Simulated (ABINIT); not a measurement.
# Bands of Ag₃SI along high-symmetry lines

Ag₃SI, cubic, space group Pm3̄m (No. 221), with a = 4.890 Å. The plot shows bands calculated in ABINIT with the PBEsol functional (a plane-wave cutoff of 1007 eV). Dots are the computed points. Zero is the top of the valence band.

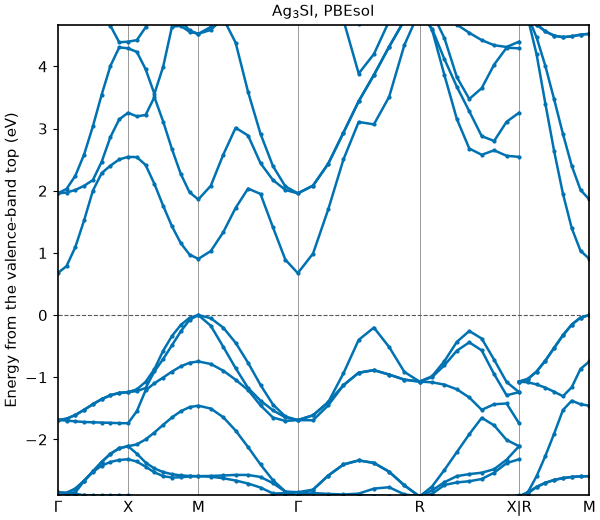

**Where on the path is the highest filled state?** At M.

**Where does the lowest empty state lie?** At Γ.

**Is the gap on this path direct, and how large is it?** Indirect, 0.67 eV; the smallest vertical gap is 0.90 eV.

The run leaves out spin–orbit coupling, which for I splits and shifts bands noticeably.

Measured cost of this study's runs, whether or not they are used above (ABINIT, PBEsol, Ag3SI, 5 atoms, cutoff 37 Ha), all on 4 MPI ranks of Intel Xeon Platinum 8175M at 2.50GHz (Skylake/Cascade Lake), shared host:

| run | k-mesh | wall time |
| --- | --- | --- |
| SCF | 4×4×4 | 2.1 min |
| bands | – | 3.9 min |

Each time is that of one step. Some steps read the files of earlier runs, which need not all be listed here.
